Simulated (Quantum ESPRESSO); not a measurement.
## E(M) of CrBr2

Aim: the energy of CrBr2 as a function of the total spin moment of its primitive cell.

Calculated with Quantum ESPRESSO 7.5; PBE; plane waves with GBRV 1.5 PBE potentials, no spin-orbit coupling.

### 1. The structure

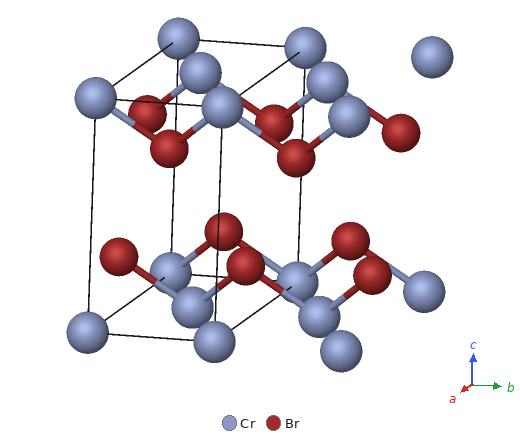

The starting structure, seen slightly off an axis (chromium light blue, bromine red). 1×2×1 cells are drawn. This picture shows the conventional cell, with its axes. Bonds to atoms that aren't drawn are left out. Some periodic images of atoms are drawn too.

The cell comes from Materials Project 2023-11-01, a database of computed structures, and need not be the stable phase.

### 2. The free run

pw.in

```
&CONTROL
  calculation = 'scf'
  prefix = 'pwscf'
  outdir = './tmp'
  pseudo_dir = './pseudo'
  disk_io = 'nowf'
  tprnfor = .true.
  tstress = .true.
/
&SYSTEM
  ibrav = 0
  celldm(1) = 8
  nat = 3
  ntyp = 2
  ecutwfc = 40
  ecutrho = 280
  nbnd = 23
  occupations = 'smearing'
  smearing = 'fd'
  degauss = 0.00734986
  nspin = 2
  starting_magnetization(1) = 0.2143
  starting_magnetization(2) = 0
/
&ELECTRONS
  conv_thr = 6d-09
  electron_maxstep = 150
  mixing_beta = 0.3
/
ATOMIC_SPECIES
Cr     51.9961 cr_pbe_v1.5.uspp.F.UPF
Br     79.9040 br_pbe_v1.4.uspp.F.UPF
CELL_PARAMETERS alat
   0.8845498546720   -0.4325240586408    0.0000000000000
   0.8845498546720    0.4325240586408    0.0000000000000
  -0.1716927205632    0.0000000000000    1.5273583845774
ATOMIC_POSITIONS crystal
Cr      0.0000000000    0.0000000000    0.0000000000
Br      0.6457740000    0.6457740000    0.2332280000
Br      0.3542260000    0.3542260000    0.7667720000
K_POINTS automatic
6 6 6 0 0 0
```

The run is started by

```sh
$ OMP_NUM_THREADS=1 mpirun -n 2 pw.x -nk 2 -in pw.in > pw.out
```

The log of the run:

```text
Program PWSCF v.7.5 starts

     Message from routine setup:
     using ibrav=0 with symmetry is DISCOURAGED, use correct ibrav instead

     K-points division:     npool     =       2
     Subspace diagonalization in iterative solution of the eigenvalue problem:

     G-vector sticks info
     --------------------
     sticks:   dense  smooth     PW     G-vecs:    dense   smooth      PW
     Sum        1087     617    195                47327    20441    3653

     Using Slab Decomposition

     bravais-lattice index     =            0
     lattice parameter (alat)  =       8.0000  a.u.
     unit-cell volume          =     598.3751 (a.u.)^3
     number of atoms/cell      =            3
     number of atomic types    =            2
     number of electrons       =        28.00
     number of Kohn-Sham states=           23
     kinetic-energy cutoff     =      40.0000  Ry
     charge density cutoff     =     280.0000  Ry
     scf convergence threshold =      6.0E-09
     mixing beta               =       0.3000
     number of iterations used =            8  plain     mixing
     Exchange-correlation=  SLA  PW   PBX  PBC
                           (   1   4   3   4   0   0   0)

     celldm(1)=   8.000000  celldm(2)=   0.000000  celldm(3)=   0.000000
     celldm(4)=   0.000000  celldm(5)=   0.000000  celldm(6)=   0.000000

     crystal axes: (cart. coord. in units of alat)
               a(1) = (   0.884550  -0.432524   0.000000 )
               a(2) = (   0.884550   0.432524   0.000000 )
               a(3) = (  -0.171693   0.000000   1.527358 )

     reciprocal axes: (cart. coord. in units 2 pi/alat)
               b(1) = (  0.565259 -1.156005  0.063542 )
               b(2) = (  0.565259  1.156005  0.063542 )
               b(3) = ( -0.000000  0.000000  0.654725 )

     PseudoPot. # 1 for Cr read from file:
     cr_pbe_v1.5.uspp.F.UPF
     Pseudo is Ultrasoft + core correction, Zval = 14.0
     Generated by new atomic code, or converted to UPF format
     Using radial grid of  857 points,  6 beta functions with:
                l(1) =   0
                l(2) =   0
                l(3) =   1
                l(4) =   1
                l(5) =   2
                l(6) =   2
     Q(r) pseudized with  8 coefficients,  rinner =    0.950   0.950   0.950
                                                       0.950   0.950

     PseudoPot. # 2 for Br read from file:
     br_pbe_v1.4.uspp.F.UPF
     Pseudo is Ultrasoft + core correction, Zval =  7.0
     Generated by new atomic code, or converted to UPF format
     Using radial grid of  879 points,  6 beta functions with:
                l(1) =   0
                l(2) =   0
                l(3) =   1
                l(4) =   1
                l(5) =   2
                l(6) =   2
     Q(r) pseudized with  8 coefficients,  rinner =    1.100   1.100   1.100
                                                       1.100   1.100

     atomic species   valence    mass     pseudopotential
     Cr               14.00    51.99610     Cr( 1.00)
     Br                7.00    79.90400     Br( 1.00)

     Starting magnetic structure
     atomic species   magnetization
     Cr              0.214
     Br              0.000

      4 Sym. Ops., with inversion, found

   Cartesian axes

     site n.     atom                  positions (alat units)
         1        Cr     tau(   1) = (   0.0000000   0.0000000   0.0000000  )
         2        Br     tau(   2) = (   1.1023950   0.0000000   0.3562227  )
         3        Br     tau(   3) = (   0.4950119   0.0000000   1.1711356  )

     number of k points=    68  Fermi-Dirac smearing, width (Ry)=  0.0073
                       cart. coord. in units 2pi/alat
        k(    1) = (   0.0000000   0.0000000   0.0000000), wk =   0.0046296
        k(    2) = (   0.0000000   0.0000000   0.1091209), wk =   0.0092593
        k(    3) = (   0.0000000   0.0000000   0.2182417), wk =   0.0092593
        k(    4) = (   0.0000000   0.0000000  -0.3273626), wk =   0.0046296
        k(    5) = (   0.0942099   0.1926675   0.0105903), wk =   0.0185185
        [... 63 further k-points ...]

     Dense  grid:    47327 G-vectors     FFT dimensions: (  45,  45,  72)

     Smooth grid:    20441 G-vectors     FFT dimensions: (  32,  32,  50)

     Check: negative core charge=   -0.000002
     Generating pointlists ...
     new r_m :   0.2480 (alat units)  1.9839 (a.u.) for type    1
     new r_m :   0.2480 (alat units)  1.9839 (a.u.) for type    2

     Initial potential from superposition of free atoms

     starting charge      26.9999, renormalised to      28.0000

     negative rho (up, down):  8.307E-04 5.366E-04
     Starting wfcs are   18 randomized atomic wfcs +    5 random wfcs

     Self-consistent Calculation

     iteration #  1     ecut=    40.00 Ry     beta= 0.30
     Davidson diagonalization with overlap
     ethr =  1.00E-02,  avg # of iterations =  6.3

     Threshold (ethr) on eigenvalues was too large:
     Diagonalizing with lowered threshold

     Davidson diagonalization with overlap
     ethr =  5.78E-04,  avg # of iterations =  2.0

     negative rho (up, down):  4.624E-04 8.559E-04

     total energy              =    -269.29480069 Ry
     estimated scf accuracy    <       0.17753237 Ry

     total magnetization       =     3.99 Bohr mag/cell
     absolute magnetization    =     4.07 Bohr mag/cell

     iteration #  2     ecut=    40.00 Ry     beta= 0.30
     Davidson diagonalization with overlap
     ethr =  6.34E-04,  avg # of iterations =  1.9

     negative rho (up, down):  3.202E-05 1.714E-03

     total energy              =    -269.31842848 Ry
     estimated scf accuracy    <       0.03292705 Ry

     total magnetization       =     4.00 Bohr mag/cell
     absolute magnetization    =     4.11 Bohr mag/cell

     iteration #  3     ecut=    40.00 Ry     beta= 0.30
     Davidson diagonalization with overlap
     ethr =  1.18E-04,  avg # of iterations =  4.2

     negative rho (up, down):  0.000E+00 4.180E-03

     total energy              =    -269.32976779 Ry
     estimated scf accuracy    <       0.00831490 Ry

     total magnetization       =     4.00 Bohr mag/cell
     absolute magnetization    =     4.14 Bohr mag/cell

     [... further iterations left out ...]

     iteration #  7     ecut=    40.00 Ry     beta= 0.30
     Davidson diagonalization with overlap
     ethr =  1.09E-07,  avg # of iterations =  2.0

     negative rho (up, down):  0.000E+00 5.204E-03

     total energy              =    -269.33162263 Ry
     estimated scf accuracy    <       0.00000299 Ry

     total magnetization       =     4.00 Bohr mag/cell
     absolute magnetization    =     4.20 Bohr mag/cell

     iteration #  8     ecut=    40.00 Ry     beta= 0.30
     Davidson diagonalization with overlap
     ethr =  1.07E-08,  avg # of iterations =  2.0

     negative rho (up, down):  0.000E+00 5.197E-03

     total energy              =    -269.33162492 Ry
     estimated scf accuracy    <       0.00000031 Ry

     total magnetization       =     4.00 Bohr mag/cell
     absolute magnetization    =     4.20 Bohr mag/cell

     iteration #  9     ecut=    40.00 Ry     beta= 0.30
     Davidson diagonalization with overlap
     ethr =  1.12E-09,  avg # of iterations =  2.1

     negative rho (up, down):  0.000E+00 5.194E-03

     total energy              =    -269.33162569 Ry
     estimated scf accuracy    <       0.00000010 Ry

     total magnetization       =     4.00 Bohr mag/cell
     absolute magnetization    =     4.20 Bohr mag/cell

     iteration # 10     ecut=    40.00 Ry     beta= 0.30
     Davidson diagonalization with overlap
     ethr =  3.73E-10,  avg # of iterations =  2.0

     negative rho (up, down):  0.000E+00 5.194E-03

     Magnetic moment per site  (integrated on atomic sphere of radius R)
     atom   1 (R=0.248)  charge= 12.1026  magn=  3.5142
     atom   2 (R=0.248)  charge=  4.8468  magn= -0.0185
     atom   3 (R=0.248)  charge=  4.8468  magn= -0.0185

     End of self-consistent calculation

     Number of k-points >= 100: set verbosity='high' to print the bands.

     the Fermi energy is     4.9465 ev

!    total energy              =    -269.33162631 Ry
     estimated scf accuracy    <          1.1E-09 Ry
     smearing contrib. (-TS)   =      -0.00076944 Ry
     internal energy E=F+TS    =    -269.33085687 Ry

     The total energy is F=E-TS. E is the sum of the following terms:
     one-electron contribution =    -174.00471042 Ry
     hartree contribution      =      94.49453563 Ry
     xc contribution           =     -74.91758228 Ry
     ewald contribution        =    -114.90309980 Ry

     total magnetization       =     4.00 Bohr mag/cell
     absolute magnetization    =     4.20 Bohr mag/cell

     convergence has been achieved in  10 iterations

     negative rho (up, down):  0.000E+00 5.194E-03

     Forces acting on atoms (cartesian axes, Ry/au):

     atom    1 type  1   force =     0.00000000    0.00000000    0.00000000
     atom    2 type  2   force =    -0.00105766   -0.00000000   -0.00442690
     atom    3 type  2   force =     0.00105766    0.00000000    0.00442690

     Total force =     0.006437     Total SCF correction =     0.000031

     Computing stress (Cartesian axis) and pressure

     negative rho (up, down):  0.000E+00 5.194E-03
          total   stress  (Ry/bohr**3)                   (kbar)     P=       -2.02
  -0.00000865   0.00000000  -0.00000878           -1.27        0.00       -1.29
   0.00000000  -0.00002503   0.00000000            0.00       -3.68        0.00
  -0.00000878   0.00000000  -0.00000746           -1.29        0.00       -1.10

=------------------------------------------------------------------------------=
   JOB DONE.
=------------------------------------------------------------------------------=
```

It took 1.9 min on 2 MPI ranks of Arm Neoverse N1, shared host; peak memory 0.42 GiB.

Spin moment in the atom's sphere by atom:

```
atom  spin moment in the atom's sphere (μB)
 Cr1                                   3.51
 Br2                                  -0.02
 Br3                                  -0.02
```

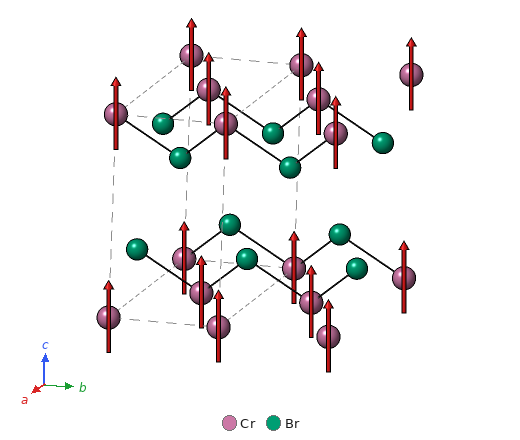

Spin moment in the atom's sphere as arrows, the longest 3.51 μB. Up and down stand for the sign. Arrows give size and sign along the axis of quantisation, drawn up and down the page. Bonds to atoms that aren't drawn are left out. 1×2×1 conventional cells are drawn. Some periodic images of atoms are drawn too.

Read from the output:

| Property | Result |
| --- | --- |
| smearing term TS | 0.01047 eV |
| pressure | -0.2017 GPa |
| magnetization | 4 μB |
| absolute magnetization | 4.199 μB |
| final state | ferromagnetic |

### 3. Moment fixed at 0 μB

The two spin channels are filled to separate Fermi energies, so that the total moment meets the target. Half of the up one less the down one is the slope dE/dM.

pw.in, as its differences from that of step 2:

```diff
@@ -16,3 +16,3 @@
   ecutrho = 280
-  nbnd = 23
+  nbnd = 24
   occupations = 'smearing'
@@ -21,4 +21,5 @@
   nspin = 2
-  starting_magnetization(1) = 0.2143
+  starting_magnetization(1) = 0.0107
   starting_magnetization(2) = 0
+  tot_magnetization = 0
 /
```

The log of the run:

```text
     [... lines left out ...]
Program PWSCF v.7.5 starts
     [... lines left out ...]
     number of atoms/cell      =            3
     [... lines left out ...]
     number of electrons       =        28.00 (up:  14.00, down:  14.00)
     number of Kohn-Sham states=           24
     kinetic-energy cutoff     =      40.0000  Ry
     charge density cutoff     =     280.0000  Ry
     scf convergence threshold =      6.0E-09
     [... lines left out ...]
      4 Sym. Ops., with inversion, found
     [... lines left out ...]
     number of k points=    68  Fermi-Dirac smearing, width (Ry)=  0.0073
     [... lines left out ...]
     iteration # 22     ecut=    40.00 Ry     beta= 0.30
     [... lines left out ...]
     Magnetic moment per site  (integrated on atomic sphere of radius R)
     atom   1 (R=0.248)  charge= 12.0811  magn=  0.0001
     atom   2 (R=0.248)  charge=  4.8157  magn= -0.0000
     atom   3 (R=0.248)  charge=  4.8157  magn= -0.0000
     [... lines left out ...]
     the spin up/dw Fermi energies are     5.0810    5.0810 ev
!    total energy              =    -269.16578713 Ry
     estimated scf accuracy    <          5.1E-09 Ry
     smearing contrib. (-TS)   =      -0.02243179 Ry
     [... lines left out ...]
     total magnetization       =     0.00 Bohr mag/cell
     absolute magnetization    =     0.00 Bohr mag/cell
     convergence has been achieved in  22 iterations
     [... lines left out ...]
     Total force =     0.037014     Total SCF correction =     0.000015
     [... lines left out ...]
          total   stress  (Ry/bohr**3)                   (kbar)     P=      -46.98
     [... lines left out ...]
```

Run time: 4.2 min. Hardware: 2 MPI ranks; peak memory 0.42 GiB; 7.5 min of CPU time.

Numbers from this step:

```
magnetization                                 : 0 μB
absolute magnetization                        : 0 μB
half the difference of the two Fermi energies : 0 meV
largest moment                                : 0 μB
```

### 4. Moment fixed at 0.9 μB

pw.in, as its differences from that of step 3:

```diff
@@ -16,3 +16,3 @@
   ecutrho = 280
-  nbnd = 24
+  nbnd = 25
   occupations = 'smearing'
@@ -21,5 +21,5 @@
   nspin = 2
-  starting_magnetization(1) = 0.0107
+  starting_magnetization(1) = 0.0643
   starting_magnetization(2) = 0
-  tot_magnetization = 0
+  tot_magnetization = 0.9
 /
```

The log of the run:

```text
     [... lines left out ...]
Program PWSCF v.7.5 starts
     [... lines left out ...]
     number of atoms/cell      =            3
     [... lines left out ...]
     number of electrons       =        28.00 (up:  14.45, down:  13.55)
     number of Kohn-Sham states=           25
     kinetic-energy cutoff     =      40.0000  Ry
     charge density cutoff     =     280.0000  Ry
     scf convergence threshold =      6.0E-09
     [... lines left out ...]
      4 Sym. Ops., with inversion, found
     [... lines left out ...]
     number of k points=    68  Fermi-Dirac smearing, width (Ry)=  0.0073
     [... lines left out ...]
     iteration #128     ecut=    40.00 Ry     beta= 0.30
     [... lines left out ...]
[key lines of the parts left out:]
total energy              =    -269.17439309 Ry
total magnetization       =     0.90 Bohr mag/cell
```

The job ended after 22 min (2 MPI ranks; peak memory 0.43 GiB).

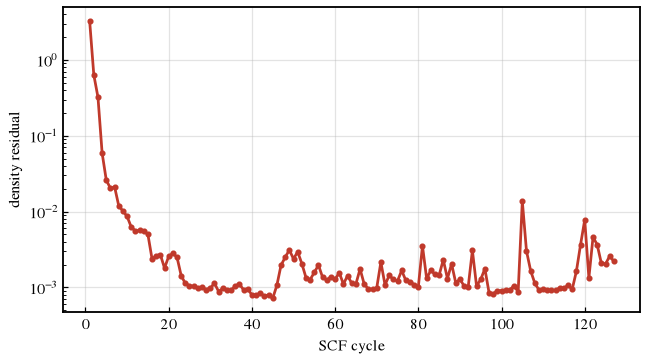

Residual by cycle in this run.

The run was cut off at its time limit.

After 127 cycles the residual stands at 0.0022.

### 5. Moment fixed at 1.8 μB

pw.in, as its differences from that of step 4:

```diff
@@ -21,5 +21,5 @@
   nspin = 2
-  starting_magnetization(1) = 0.0643
+  starting_magnetization(1) = 0.1286
   starting_magnetization(2) = 0
-  tot_magnetization = 0.9
+  tot_magnetization = 1.8
 /
```

The log of the run:

```text
     [... lines left out ...]
Program PWSCF v.7.5 starts
     [... lines left out ...]
     number of atoms/cell      =            3
     [... lines left out ...]
     number of electrons       =        28.00 (up:  14.90, down:  13.10)
     number of Kohn-Sham states=           25
     kinetic-energy cutoff     =      40.0000  Ry
     charge density cutoff     =     280.0000  Ry
     scf convergence threshold =      6.0E-09
     [... lines left out ...]
      4 Sym. Ops., with inversion, found
     [... lines left out ...]
     number of k points=    68  Fermi-Dirac smearing, width (Ry)=  0.0073
     [... lines left out ...]
     iteration #128     ecut=    40.00 Ry     beta= 0.30
     [... lines left out ...]
[key lines of the parts left out:]
total energy              =    -269.20610826 Ry
total magnetization       =     1.80 Bohr mag/cell
```

The job ended after 20 min (2 MPI ranks; peak memory 0.43 GiB).

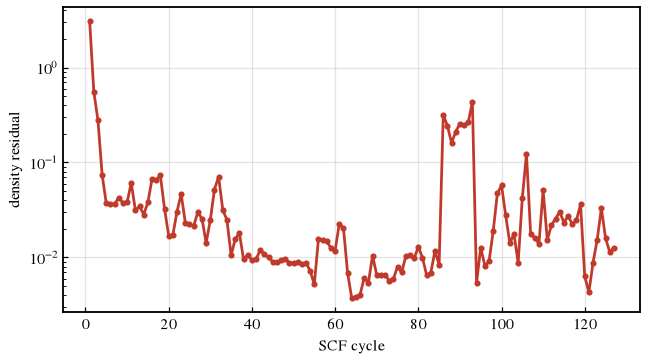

Residual by cycle in this run.

The run was cut off at its time limit.

After 127 cycles the residual stands at 0.013.

### 6. All moments

The runs not shown differ in the target, the start and the number of states alone. The point at 4.00 μB is the free run, entered with slope zero.

The energy over the lowest by total spin moment:

```
total spin moment (μB a cell)  energy over the lowest (meV a cell)
                         0.00                                 2256
                         2.70                                  962
                         3.60                                  286
                         4.00                                    0
                         4.50                                  749
                         5.40                                 2516
```

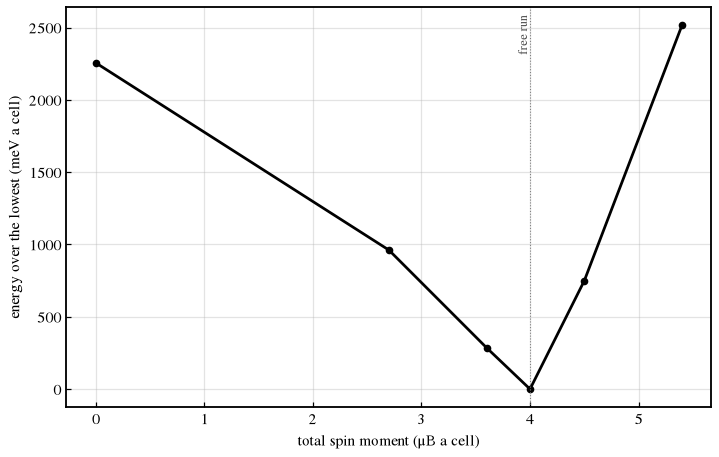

Energy over the lowest, plotted against total spin moment.

dE/dM against total spin moment:

```
total spin moment (μB a cell)  dE/dM (meV/μB)
                         0.00         -0.0237
                         2.70            -548
                         3.60            -812
                         4.00               0
                         4.50            1694
                         5.40            2235
```

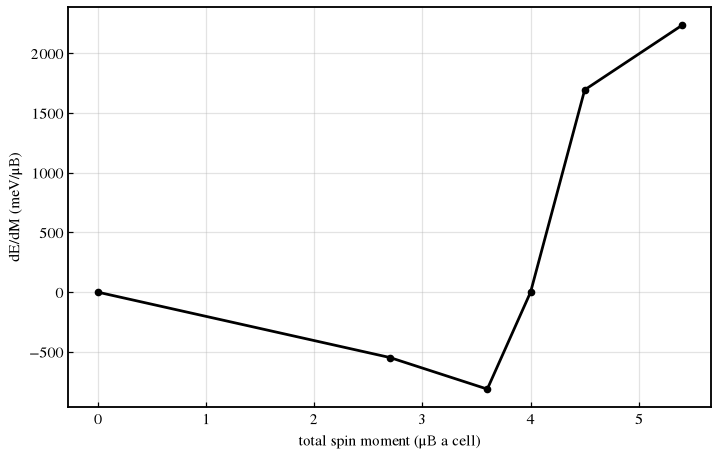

dE/dM, plotted against total spin moment.

Largest site moment against total spin moment:

```
total spin moment (μB a cell)  largest site moment (μB)
                         0.00                    5.9e-5
                         2.70                      2.45
                         3.60                      3.21
                         4.00                      3.51
                         4.50                      3.64
                         5.40                      3.87
```

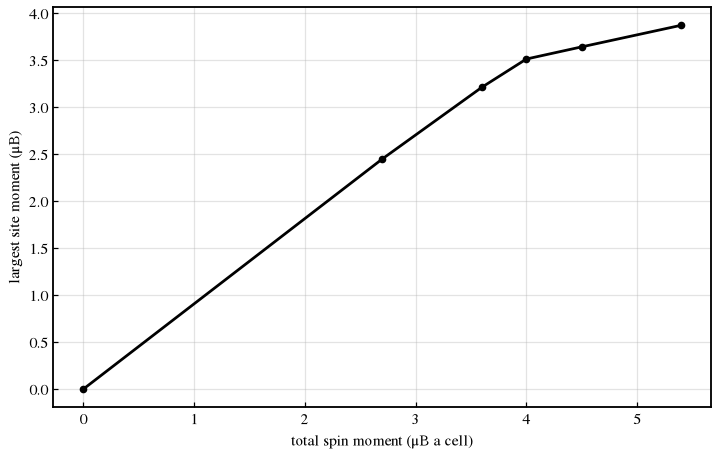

Largest site moment, plotted against total spin moment.

### 7. What came out

```
moment of the free run      : 4.00 μB a cell
energy at zero total moment : 2256 meV a cell over the lowest
```

**Reading.** At zero total moment the site moments vanish, so the 2256 meV a cell is the energy of forming them. The points show one minimum alone. The free run has a whole-number moment, and the slope goes from -812 to 1694 meV/μB between its neighbours: a kink, as where a spin channel has a gap, so no stiffness is given. No converged point was had at 0.9 and 1.8 μB. The cell holds one seeded atom, so opposed orders, which may lie lower, cannot form in it. Energies are free energies at an electronic temperature of 1160 K, which lowers moments and differences where the moments are itinerant. No Hubbard term acts here. In such compounds local and semilocal functionals without one often delocalise the d electrons, and can shrink or lose moments and miss the size, sign and order of the couplings.

[Logs and program files are shortened in this print: banners, set-up blocks, solver, clock and traceback lines can be left out without a mark of their own.]

[Logs are printed without paths, hosts, clocks, repeated set-up lines and the standing remarks that a program may print on its own settings, such as how far it seeks lower states.]

[Hosts, paths, dates, database ids (printed as entryN), source tags and the programs' standing remarks are cut or masked in the printed files.]

[Where a cell is said to come from a database of computed structures, the database is the Materials Project.]
